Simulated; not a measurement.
C (charge −4): single-point calculation

System: C (Cm, 8 atoms in the cell, total charge −4).
Method: DFT, r2SCAN, plane waves, PAW, no spin polarisation.

The structure derives from an entry of the Crystallography Open Database. Some settings of this run were made unusual or wrong on purpose.

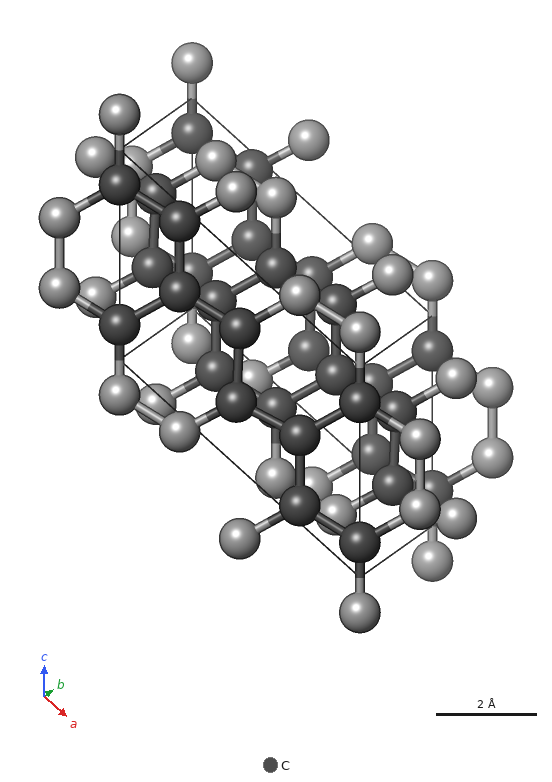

*The input geometry (ball-and-stick view of the cell 2 times as large as that of the calculation, set on its symmetry axes, seen slightly off an axis; neighbours outside the cell are drawn fainter).*

## What the run reported

- outcome: converged
- space group (tolerance 0.01 Å): Cm (8)
- electrons treated: 36
- free energy: −1977.8440 eV
- Fermi energy: 10.206 eV
- gap on the k-point mesh: none (metallic)
- pressure: −10.47 GPa
- largest force (length of the vector): 7.249 eV/Å
- hardware: 1 thread of Intel Xeon @ 2.70GHz, 189 GiB of memory available, shared host
- wall time: 48 s
- peak memory: 0.65 GiB

## Diagnosis

This input holds a deliberate fault: a charge that the system can't hold (`total_charge`). The cell cannot bind or give up so many electrons; the background charge dominates. The run converged all the same; its numbers are those of the faulty input and shouldn't be used.

## The input
```yaml
crystal:
  lattice:
    - [0.0, -4.2535130786, 0.0]
    - [-2.4558424086, -2.1267565393, -3.5617636578]
    - [2.4558424086, -2.1267565393, -3.5617636578]
  atoms:
    - { symbol: C, position: [0.8166720072, 0.4856035799, 0.5143964201] }
    - { symbol: C, position: [0.8332960723, 0.0, 0.0] }
    - { symbol: C, position: [0.3332960723, 0.75, 0.25] }
    - { symbol: C, position: [0.3332960723, 0.25, 0.75] }
    - { symbol: C, position: [0.1667039277, 0.5, 0.5] }
    - { symbol: C, position: [0.1667039277, 0.0, 1.0] }
    - { symbol: C, position: [0.6667039277, 0.75, 0.25] }
    - { symbol: C, position: [0.6667039277, 0.25, 0.75] }
basis:
  ecutwfc: 500
kpoints:
  mp_grid: { grid: [8, 8, 8] }
hamiltonian:
  xc: r2scan
scf:
  occupations: { method: gaussian, width: 0.05 }
  max_iter: 100
output:
  forces: true
  eigenvalues: true
  stress: true
total_charge: -4
```

Launched with:
```bash
dft run input.yaml --threads 1 --pin off --max-ram 2560MiB --backend cpu --events-out ev --progress --plain --runs-dir out
```

## Output
```
Engine: dft, x86_64-unknown-linux-gnu
Pseudopotentials: kind: paw
Pseudopotential: C, paw, valence charge 4, recommended cutoff 500 eV (meta_gga), C.paw
Functional definition: r2SCAN
  parameter k0 = 0.174
  parameter k1 = 0.065
  parameter a1 = 4.9479
  exchange = r2scan_x(k0 = k0, k1 = k1, a1 = a1)
  correlation = r2scan_c
Crystal: 8 atoms, lattice volume = 74.412 Å³
Basis set: ecut = 500 eV, 1855 PW (Γ), exchange–correlation on 128×144×144 points (64 copies of the dense FFT grid, shifted against one another)
Bands: 26, of which v1, the nominal top of the filled ones, is band 18 counted from 1 (17 counted from 0)
Symmetry: 2 space group operations
Space group: Cm (ITA 8), of the structure as read, at distance tolerance 4.2e-5 Å
k-points: 150 of 512 (time reversal used)
Non-local potential: C, projectors of the file, l = 0: 2, l = 1: 2, l = 2: 1
PAW form: soft (Blöchl's): semilocal exchange-correlation on the pseudo side does not see the compensation charge
PAW frozen core: C, regenerated for the run's functional (the file was generated under x = pbe(κ = 0.804, μ = 0.2195149727645171), c = pbe(β = 0.06672455060314922))
PAW one-centre angular grid: C, 302 points (default); XC on 239 of its mesh's 2573 points in the sphere
Initial density: superposition of atomic densities (neutral atoms scaled as one to the charged cell's electrons: chi_scale 0, normalization atom), corrected by the library's trained network
Initial wavefunctions: pseudopotential atomic-orbital guess
Functional: x = r2scan, c = r2scan; τ floored in thin density (d = 2e-4 eV/Å³)
SCF iter   1: F=—  HF=-1983.844207 eV  |F-HF|=—  |Δ(HF+E_count)|=         —  Δρ=1.09e-1  dr2=1.64e1  dr2_τ=1.55e0  ethr=1.77e-3  ⟨swp⟩=6.6  Hψ=19554  notcnv=0  defer=34
preconditioner: auto → LDOS  [metal: Δε(μ)=0.009 eV  Ē_g=15.334 eV  σ=0.050 eV  W_gap=0.10  n_scr=14 (ndim 8)  ℏωp=25.8 eV  f_vac=0.048  D(μ)=2.35/eV (n_scr^D=14)  β→1.0]
SCF iter   2: F=—  HF=-1977.886302 eV  |F-HF|=—  |Δ(HF+E_count)|=    5.96e0  Δρ=3.79e-2  dr2=8.40e-1  dr2_τ=3.81e-1  ethr=1.77e-3  ⟨swp⟩=3.5  Hψ=11539  notcnv=0  defer=359
preconditioner: auto → Kerker (q_TF=auto, 2.417 Å⁻¹)  [metal: Δε(μ)=0.020 eV  Ē_g=16.622 eV  σ=0.050 eV  W_gap=0.22  n_scr=14 (ndim 8)  ℏωp=25.8 eV  f_vac=0.006  D(μ)=0.88/eV (n_scr^D=0)  β→0.5]
SCF iter   3: F=—  HF=-1977.825171 eV  |F-HF|=—  |Δ(HF+E_count)|=   6.11e-2  Δρ=9.49e-3  dr2=6.77e-2  dr2_τ=3.68e-3  ethr=1.77e-3  ⟨swp⟩=2.5  Hψ=8260  notcnv=0  defer=386
SCF iter   4: F=—  HF=-1977.843326 eV  |F-HF|=—  |Δ(HF+E_count)|=   1.82e-2  Δρ=1.97e-3  dr2=2.17e-3  dr2_τ=3.30e-4  ethr=1.88e-4  ⟨swp⟩=3.0  Hψ=7406  notcnv=0  defer=371
SCF iter   5: F=—  HF=-1977.843899 eV  |F-HF|=—  |Δ(HF+E_count)|=   5.73e-4  Δρ=3.97e-4  dr2=9.98e-5  dr2_τ=8.74e-6  ethr=6.04e-6  ⟨swp⟩=2.4  Hψ=6114  notcnv=0  defer=371
SCF iter   6: F=—  HF=-1977.844027 eV  |F-HF|=—  |Δ(HF+E_count)|=   1.28e-4  Δρ=7.54e-5  dr2=3.25e-6  dr2_τ=6.64e-7  ethr=2.77e-7  ⟨swp⟩=2.0  Hψ=6481  notcnv=0  defer=371
SCF iter   7: F=—  HF=-1977.844031 eV  |F-HF|=—  |Δ(HF+E_count)|=   3.55e-6  Δρ=1.88e-5  dr2=3.35e-7  dr2_τ=2.47e-8  ethr=9.03e-9  ⟨swp⟩=2.1  Hψ=6144  notcnv=0  defer=371
SCF iter   8: F=-1977.844031 eV  HF=-1977.844031 eV  |F-HF|=9.91e-9  |Δ(HF+E_count)|=   1.43e-7  Δρ=6.41e-6  dr2=4.09e-8  dr2_τ=3.49e-9  ethr=2.78e-10  ⟨swp⟩=12.9  Hψ=23219  notcnv=0
SCF 1 converged in 8 iterations: F = -1977.844031 eV  dr2 = 4.09e-8
  greatest PAW one-centre occupation: 0.702 electrons in one spin orbital (limit 2), on the C atom at site 7 (counted from 0), in its partial waves of l = 0
```

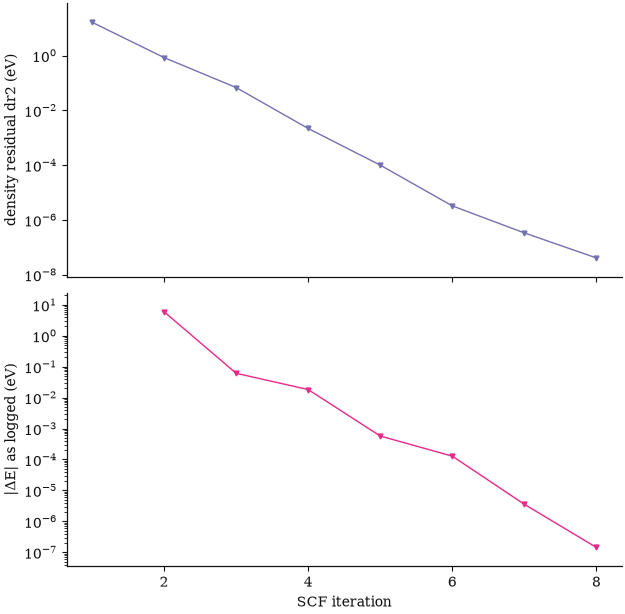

*Convergence of the self-consistent field: density residual dr2 and size of the energy change against the SCF iteration.*

The residual falls at every step.

```
SCF converged after 8 iterations
Free energy (F): -1977.844031 eV
Harris-Foulkes:  -1977.844031 eV  (|F-HF|=9.91e-9)
Internal energy: -1977.841778 eV  (E = F + TS)
E sigma→0 (E₀):  -1977.842905 eV
Entropy (-TS):   -0.002253 eV (-0.282 meV/atom)
Fermi energy:    10.205797 eV
--- Per-component energies (eV) ---
  E_band       = -68.375977
  E_kinetic    = 818.281982
  E_local      = -1391.800221  (includes V_loc(G=0)·N_el)
  E_nonlocal   = 224.483079
  E_hartree    = 447.610885
  E_xc         = -421.918237
  E_vxc        = -586.768034  (∫ρ·V_xc dr)
  E_paw        = -811.981100  (= ΣΔE_a)
  E_vpaw       = -60.339153  (= ΣTr[D̂ρ^β])
  E_aug_tail   = 0.000047  (compensation charges beyond the density's cutoff)
  E_vtau       = 32.542976  (kinetic-family band-sum trace: ∫τ·v_τ [+ j·A + Jᵃ·Aᵃ] dr)
  E_ewald      = -842.320024
  E_core_change = -0.198190  (= ΣΔE_core)
  E_smearing   = -0.002253  (= −TS)
  E_closure    = 0.000000  (closes the sum)
  E_deformation_potential = -52.601267  (in the stress; not in F)
  Σ components = -1977.844031   (vs F -1977.844031, Δ=0.00e0)
--- Forces (eV/Å), atoms counted from 1 ---
  atom   1  C     -5.51395698    -4.70534655    -0.00000000
  atom   2  C      0.28145035    -0.31511627    -0.00000000
  atom   3  C     -0.47364114     0.50394501     0.00000000
  atom   4  C      0.21584660    -0.04819720    -0.00000000
  atom   5  C      0.72462455     1.67528119     0.00000000
  atom   6  C      0.16130659     0.04917219     0.00000000
  atom   7  C      1.29736033     0.64717588     0.00000000
  atom   8  C      3.30701808     2.19307663     0.00000000
  max |Σ_I F_I| component: 9.12e-6 eV/Å
--- Stress (GPa, compression-positive) ---
       -2.394449       3.644641       0.000000
        3.644641      -7.559616      -0.000000
        0.000000      -0.000000     -21.464281
  P = ⅓ Tr σ = -10.4728 GPa (-104.728 kbar)
--- Band table (eV; the first three rows and the last of 150) ---
  k-point 0: bands = ["-14.4478", "-9.8218", "-9.4972", "-8.6194", "-7.2877", "-4.9296", "-4.5877", "-2.8848", "-2.6796", "-1.0823", "-0.2044", "2.4775", "2.8008", "3.0538", "3.3041", "4.0634", "7.2947", "8.5831", "9.6542", "10.0657", "13.7799", "14.8438", "15.8572", "17.5318", "17.7221", "18.4437"]
  k-point 1: bands = ["-14.3653", "-10.6983", "-8.7236", "-8.3920", "-7.2228", "-5.6974", "-3.7539", "-3.6388", "-1.7619", "-1.0832", "-0.5347", "1.4662", "3.0232", "3.1368", "3.8653", "4.0321", "7.3675", "8.5449", "8.8602", "11.2000", "14.2063", "15.1340", "15.9160", "17.1227", "17.3450", "18.2816"]
  k-point 2: bands = ["-14.1201", "-11.6272", "-8.4646", "-7.4397", "-6.9940", "-6.4772", "-4.3941", "-2.5710", "-1.4344", "-1.0597", "-0.6534", "0.5196", "2.2542", "3.3293", "3.5376", "5.4135", "7.2870", "7.5610", "9.6563", "12.5413", "15.2363", "15.8578", "15.9353", "16.1717", "16.5460", "17.7839"]
  k-point 149: bands = ["-12.0010", "-11.5890", "-11.4526", "-11.2871", "-3.3906", "-2.9428", "-2.8675", "-2.7004", "-0.5978", "-0.4151", "-0.3433", "0.1424", "0.3100", "0.4361", "1.8690", "2.2708", "11.3450", "11.8094", "11.9226", "12.0145", "12.3008", "12.5064", "15.6267", "16.1354", "16.3540", "16.5754"]
```
